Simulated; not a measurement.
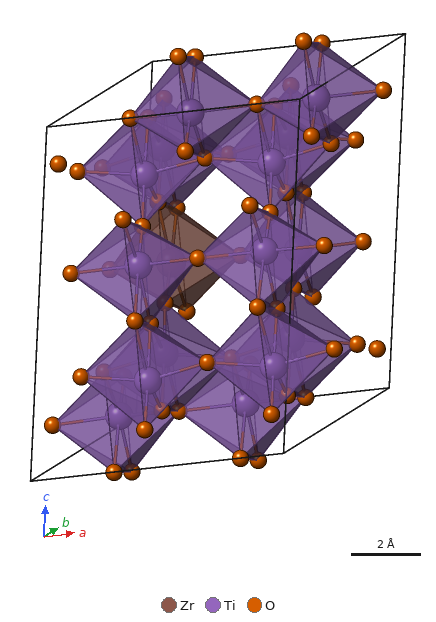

Figure 1. The structure as given in the input (polyhedral view of the cell of the calculation, seen slightly off an axis; polyhedra are completed across the faces of the cell). An atom can appear more than once, as a periodic image.

**Single-point calculation, with input and output: ZrTi₁₅O₃₂ (part 1 of 2)**

- system: ZrTi₁₅O₃₂ (defect cell, 48 atoms in the cell)
- method: DFT PBE, scalar-relativistic, plane waves, PAW, spin-polarised

The structure derives from a Materials Project entry.

The program's output:
```
Warning: checkpoint.read: spin seed differs: saved ac919cb545a0…, current 083a080d8c0e…; the loaded state replaces the seed-built initial guess (but the starting_ns of a DFT+U solve that opens without the state's occupation matrices), so the run may converge into the producing seed's basin, or, where the symmetry group that follows from this deck's starting moments and starting_ns does not hold the saved magnetisation, lose that magnetisation at its first build. Where atoms have moved since the state was saved, this difference can also decide whether moments are moved with them. A self-consistent run of this deck without the state starts from its starting moments and, under a DFT+U term, its starting_ns
scf.n_extra_bands = 18 over 192 filled bands (N_el = 384.0): the run solves 210 bands
Engine: dft, x86_64-unknown-linux-gnu
Pseudopotentials: kind: paw
Pseudopotential: Zr, paw, valence charge 12, recommended cutoff 420 eV (normal), Zr.paw
Pseudopotential: Ti, paw, valence charge 12, recommended cutoff 420 eV (normal), Ti.paw
Pseudopotential: O, paw, valence charge 6, recommended cutoff 420 eV (normal), O.paw
Functional definition: PBE
  parameter kappa = 0.804
  parameter beta = 0.06672455060314922
  exchange = pbe_x(kappa = kappa, mu = beta*pi^2/3)
  correlation = pbe_c(beta = beta)
Crystal: 48 atoms, lattice volume = 586.825 Å³
Basis set: ecut = 420 eV, 11453 PW (Γ), exchange–correlation on 108×108×144 points (8 copies of the dense FFT grid, shifted against one another)
Bands: 210, of which v1, the nominal top of the filled ones, is band 192 counted from 1 (191 counted from 0)
Symmetry: 1 space group operations
Space group: P1 (ITA 1), of the structure as read, at distance tolerance 8.4e-5 Å
k-points: 4
Non-local potential: Zr, projectors of the file, l = 0: 3, l = 1: 2, l = 2: 2, l = 3: 2
Non-local potential: Ti, projectors of the file, l = 0: 3, l = 1: 2, l = 2: 3, l = 3: 1
Non-local potential: O, projectors of the file, l = 0: 2, l = 1: 2, l = 2: 1
PAW form: soft (Blöchl's): semilocal exchange-correlation on the pseudo side does not see the compensation charge
PAW one-centre angular grid: Zr, 590 points (default); XC on 64 Gauss nodes
PAW one-centre angular grid: Ti, 590 points (default); XC on 64 Gauss nodes
PAW one-centre angular grid: O, 110 points (default); XC on 64 Gauss nodes
Initial density: read from a saved state, or passed on in memory by an earlier SCF of this step, an earlier step, the calling program or the single point that the run made first
Stability of the state it starts from, as read at its close in the collinear treatment: not read negative (Ritz values of 1 − χ₀K, real part plus size of imaginary part, from 0.99 to 1.0, by its mixing steps under no symmetry); its run was given moments
Initial wavefunctions: pseudopotential atomic-orbital guess
Functional: x = pbe(κ = 0.804, μ = 0.2195149727645171), c = pbe(β = 0.06672455060314922)
iter 1 solved again at ethr=4.99e-8 eV; its pass at ethr=3.10e-3 eV (dr2=1.92e-4 eV) is discarded
SCF iter   1: F=—  HF=-59905.105319 eV  |F-HF|=—  |Δ(HF+E_count)|=         —  Δρ=1.78e-6 (↑1.78e-6 ↓1.78e-6)  dr2=8.26e-8  dr2_m=3.64e-12  M=0.000 μB ∫|m|=0.000 μB  β_m=0.30  ethr=4.99e-8  ⟨swp⟩=4.8  Hψ=12362  notcnv=0
preconditioner: auto → Resta (q_TF=auto, 2.542 Å⁻¹)  ε∞=7.8  [insulator: Δε(μ)=2.818 eV  Ē_g=9.515 eV  σ=0.050 eV  W_gap=1.00  n_scr=158 (ndim 8)  ℏωp=24.8 eV  f_vac=0.130  D(μ)=0.00/eV (n_scr^D=0)  ε∞_Penn≈7.8]
spin=Collinear: Resta preconditioning applied to the charge; magnetization (m = ρ↑ − ρ↓) channel mixes plain (no charge-response kernel on spin).
SCF iter   2: F=—  HF=-59905.105393 eV  |F-HF|=—  |Δ(HF+E_count)|=   7.42e-5  Δρ=7.89e-7 (↑7.87e-7 ↓7.89e-7)  dr2=2.03e-8  dr2_m=1.82e-12  M=0.000 μB ∫|m|=0.000 μB  β_m=0.37  ethr=2.15e-11  ⟨swp⟩=6.5  Hψ=6474  notcnv=0
SCF iter   3: F=-59905.105393 eV  HF=-59905.105393 eV  |F-HF|=1.42e-8  |Δ(HF+E_count)|=   1.46e-8  Δρ=5.19e-7 (↑5.18e-7 ↓5.19e-7)  dr2=1.06e-8  dr2_m=5.97e-13  M=0.000 μB ∫|m|=0.000 μB  ethr=5.30e-12  ⟨swp⟩=1.0  Hψ=3594  notcnv=0
SCF 1 converged in 3 iterations: F = -59905.105393 eV  dr2 = 1.06e-8
  greatest PAW one-centre occupation: 0.999 electrons in one spin orbital (limit 2), on the Ti atom at site 4 (counted from 0), in its partial waves of l = 0
NSCF: frozen V_eff on 4 k-points
SCF converged after 3 iterations
Magnetization: 0.0000 μB (192.0000 up, 192.0000 down)
Absolute magnetization: 0.0000 μB (∫|ρ↑−ρ↓|, with the PAW one-centre terms)
Spin contamination: 0.0000 ħ² per cell (⟨S²⟩ above its minimum at these occupations)
Per-site moments (μB) at R_I (Å): [(1.6228193673611603e-9, 0.7977345118239285), (-3.902632760231269e-8, 0.7298392207885639), (1.6174002085205386e-9, 0.7308375046557574), (2.01986629769039e-10, 0.7312269132051482), (-8.76385139059602e-9, 0.7592973590534008), (-2.8398842495588367e-8, 0.7601683203304461), (-4.528277229285859e-9, 0.7707012416899011), (-2.8316110418873862e-8, 0.7619357105137599), (-4.2165100554452654e-9, 0.7299749210720192), (-4.118511234817521e-9, 0.7289174017642995), (-2.8429437530286698e-9, 0.7289533289463774), (1.5089493588602414e-10, 0.7288899908549211), (-2.792604095661726e-9, 0.7670103913841848), (-3.2428436470307792e-9, 0.7390046082672057), (-3.867689548123497e-9, 0.7672206712398727), (-9.364488919203938e-9, 0.7679233742832342), (6.444041277011575e-9, 0.7670888150043301), (1.3580076593890925e-8, 0.7760428457206235), (2.929491784121911e-9, 0.7703817504592452), (1.2645747566454834e-9, 0.7679233742832342), (7.249570420082455e-8, 0.8012758941597887), (1.747915953658596e-8, 0.7934121498630663), (5.505759677888553e-9, 0.7983097054768341), (4.587389175239843e-9, 0.7967931883941423), (4.846912955025524e-9, 0.7299749210720192), (8.80002673097853e-9, 0.7289174017642995), (9.49357551364921e-10, 0.7289533289463774), (-5.6954840970750525e-9, 0.7288899908549211), (3.110910868993456e-9, 0.7592973590534008), (6.726662907754647e-9, 0.7601683203304461), (1.4973876896038e-8, 0.7707012416899011), (9.73064330460048e-9, 0.7619357105137599), (-1.0799782480896308e-8, 0.8159255283137251), (1.5278920490309989e-9, 0.8102733745705504), (-4.867560452284209e-9, 0.8065284654009709), (-4.594725050695395e-9, 0.8094283132108269), (-3.6544667375281524e-8, 0.7390046082672057), (3.514150755506809e-8, 0.7298392207885639), (-5.256692932318511e-9, 0.7308375046557574), (-7.539829089925294e-9, 0.7312269132051482), (-6.999701765634682e-9, 0.812620520404063), (4.634423067083372e-8, 0.7891646026690456), (-5.095417880818523e-9, 0.8058403758390286), (5.2051824497331714e-8, 0.7926583018572668), (6.901216658349731e-9, 0.7953752380235906), (4.052254238288874e-9, 0.7980138725734689), (3.7835988168914935e-9, 0.801126737589941), (3.959226187914999e-9, 0.8021765080395812)]
Free energy (F): -59905.105393 eV
Harris-Foulkes:  -59905.105393 eV  (|F-HF|=1.42e-8)
Internal energy: -59905.105393 eV  (E = F + TS)
E sigma→0 (E₀):  -59905.105393 eV
Fermi energy:    7.753306 eV
--- Per-component energies (eV) ---
  E_band       = -3852.438062
  E_kinetic    = 10031.160519
  E_local      = -31577.773563  (includes V_loc(G=0)·N_el)
  E_nonlocal   = 1650.999564
  E_hartree    = 12410.670592
  E_xc         = -4001.288556
  E_vxc        = -5053.914997  (∫ρ·V_xc dr)
  E_paw        = -23687.391937  (= ΣΔE_a)
  E_vpaw       = -3724.333440  (= ΣTr[D̂ρ^β])
  E_aug_tail   = 0.080490  (compensation charges beyond the density's cutoff)
  E_ewald      = -24731.562503
  E_smearing   = -0.000000  (= −TS)
  E_closure    = 0.000000  (closes the sum)
  Σ components = -59905.105393   (vs F -59905.105393, Δ=0.00e0)
--- Forces (eV/Å), atoms counted from 1 ---
  atom   1  Zr    -0.01246961    -0.01215209     0.01975242
  atom   2  Ti    -0.00004583     0.01052367     0.00923379
  atom   3  Ti     0.03797598    -0.00525213     0.01509204
  atom   4  Ti     0.00187157     0.00335362     0.02335865
  atom   5  Ti    -0.01005472    -0.00318818    -0.00481434
  atom   6  Ti     0.00910793     0.00123040    -0.02130045
  atom   7  Ti    -0.03174242     0.00461912    -0.00446819
  atom   8  Ti     0.04185320     0.00088984    -0.03028528
  atom   9  Ti     0.00961333    -0.00522641     0.00325489
  atom  10  Ti     0.00448700     0.00759621    -0.02747641
  atom  11  Ti    -0.01569606    -0.01847668     0.03867606
  atom  12  Ti     0.01584205     0.01704724     0.01005376
  atom  13  Ti    -0.01812566     0.00745920     0.00361203
  atom  14  Ti     0.03311065    -0.01300106    -0.00976924
  atom  15  Ti    -0.01196466    -0.00870091     0.01004728
  atom  16  Ti     0.01777385     0.01421804    -0.04792700
  atom  17  O      0.00670875     0.00071800    -0.00006927
  atom  18  O      0.01675374     0.00111561    -0.00850661
  atom  19  O      0.00221752    -0.00016313     0.00585012
  atom  20  O     -0.00643264    -0.00111678     0.00956134
  atom  21  O     -0.00534079     0.01680261    -0.00207697
  atom  22  O     -0.01003142    -0.02001342     0.00076070
  atom  23  O     -0.00509874     0.00966336     0.00273810
  atom  24  O      0.00414754    -0.00892166     0.00037380
  atom  25  O     -0.01023962    -0.00046675     0.02533929
  atom  26  O     -0.00408793    -0.00003376     0.02771241
  atom  27  O     -0.00252452     0.00222533    -0.01696043
  atom  28  O      0.00020966    -0.00047545    -0.00572456
  atom  29  O      0.01872301     0.00080372     0.00022503
  atom  30  O     -0.01769280     0.00052640     0.00962276
  atom  31  O      0.02540253    -0.00084875     0.00071795
  atom  32  O     -0.00763841    -0.00078067     0.00681236
  atom  33  O      0.00364024    -0.00114442    -0.00489284
  atom  34  O     -0.01485387     0.01459501    -0.00243683
  atom  35  O     -0.00072659     0.00285252    -0.00975289
  atom  36  O     -0.00348889    -0.01467080     0.00337609
  atom  37  O     -0.00602790     0.00273377     0.00416588
  atom  38  O     -0.00620004    -0.00311465     0.02053812
  atom  39  O     -0.00699403    -0.00001140    -0.01318039
  atom  40  O     -0.00404437    -0.00136874    -0.01502632
  atom  41  O     -0.00362459     0.00663254    -0.00594719
  atom  42  O      0.00288746     0.00482184    -0.01101458
  atom  43  O     -0.00023776    -0.00771985    -0.00430418
  atom  44  O     -0.00604640    -0.00499846    -0.01029299
  atom  45  O     -0.01825981     0.01176103     0.00181550
  atom  46  O     -0.00913801    -0.01138559     0.00436100
  atom  47  O      0.00009317     0.00801316    -0.00203358
  atom  48  O     -0.00360209    -0.00696921     0.00118182
  max |Σ_I F_I| component: 2.74e-5 eV/Å
--- Band table (eV; the first three rows and the last of 8) ---
  k-point 0 ↑: bands = ["-49.7835", "-49.7504", "-49.7438", "-49.7213", "-49.7123", "-49.6887", "-49.6879", "-49.6543", "-49.6468", "-49.6462", "-49.6270", "-49.5897", "-49.5784", "-49.5603", "-49.5249", "-40.6422", "-26.1736", "-26.1509", "-26.1298", "-26.1150", "-26.1086", "-26.0984", "-26.0830", "-26.0808", "-26.0713", "-26.0671", "-26.0516", "-26.0422", "-26.0339", "-26.0219", "-26.0070", "-26.0003", "-25.9958", "-25.9888", "-25.9822", "-25.9781", "-25.9723", "-25.9605", "-25.9537", "-25.9479",
      "-25.9376", "-25.9192", "-25.9149", "-25.9145", "-25.9029", "-25.8996", "-25.8948", "-25.8916", "-25.8854", "-25.8790", "-25.8701", "-25.8621", "-25.8540", "-25.8482", "-25.8427", "-25.8378", "-25.8278", "-25.8131", "-25.7917", "-25.7582", "-25.7389", "-19.0222", "-19.0144", "-18.9742", "-11.0376", "-10.7408", "-10.4444", "-10.3588", "-10.2602", "-10.2361", "-10.0146", "-9.9828", "-9.9312", "-9.8844", "-9.8616", "-9.8087", "-9.7877", "-9.7609", "-9.7384", "-9.7303",
      "-9.6822", "-9.6465", "-9.6048", "-9.5702", "-9.4988", "-9.4502", "-9.4430", "-9.4393", "-9.4158", "-9.4038", "-9.3920", "-9.3619", "-9.3313", "-9.3063", "-9.2258", "-9.0299", "2.0045", "2.0385", "2.1230", "2.1616", "2.2010", "2.2808", "2.3068", "2.3385", "2.3421", "2.3880", "2.4693", "2.5163", "2.5251", "2.5524", "2.5695", "2.5983", "2.6255", "2.6505", "2.7284", "2.7987", "2.8258", "2.8841", "2.8938", "2.9172",
      "2.9484", "2.9735", "2.9866", "3.0470", "3.1320", "3.1419", "3.1828", "3.2071", "3.3035", "3.3609", "3.3920", "3.4171", "3.4506", "3.5464", "3.6409", "3.7559", "3.8677", "3.8926", "3.9161", "3.9333", "3.9829", "4.0264", "4.0923", "4.1865", "4.2186", "4.2637", "4.3533", "4.3572", "4.4370", "4.4543", "4.5391", "4.5645", "4.5884", "4.6463", "4.6711", "4.8355", "4.8963", "4.9194", "5.0030", "5.0097",
      "5.0189", "5.0394", "5.0682", "5.0894", "5.1129", "5.1351", "5.1533", "5.1643", "5.1820", "5.2495", "5.2603", "5.2691", "5.3515", "5.3592", "5.4295", "5.4816", "5.4823", "5.5248", "5.5583", "5.6085", "5.6632", "5.8396", "5.8740", "5.9604", "5.9941", "6.1342", "6.1408", "6.1778", "6.1828", "6.2406", "6.2596", "6.3092", "9.1624", "9.4222", "9.4254", "9.4444", "9.4664", "9.5841", "9.6508", "9.6720",
      "9.7028", "9.7227", "9.7493", "9.7962", "9.8331", "9.9164", "9.9526", "10.0504", "10.0922", "10.2640"]
```

Time and hardware: the run behind this (48 atoms in its input, 3 SCF iterations) took 2 min (wall time) on 4 threads of Intel Xeon Platinum 8488C (Sapphire Rapids), with a peak memory of 3.4 GiB. The command was `dft run input.yaml --threads 4 --pin off --max-ram 10240MiB --backend cpu --events-out ev --progress --plain --runs-dir out`. The host was shared, and the program was a development build.
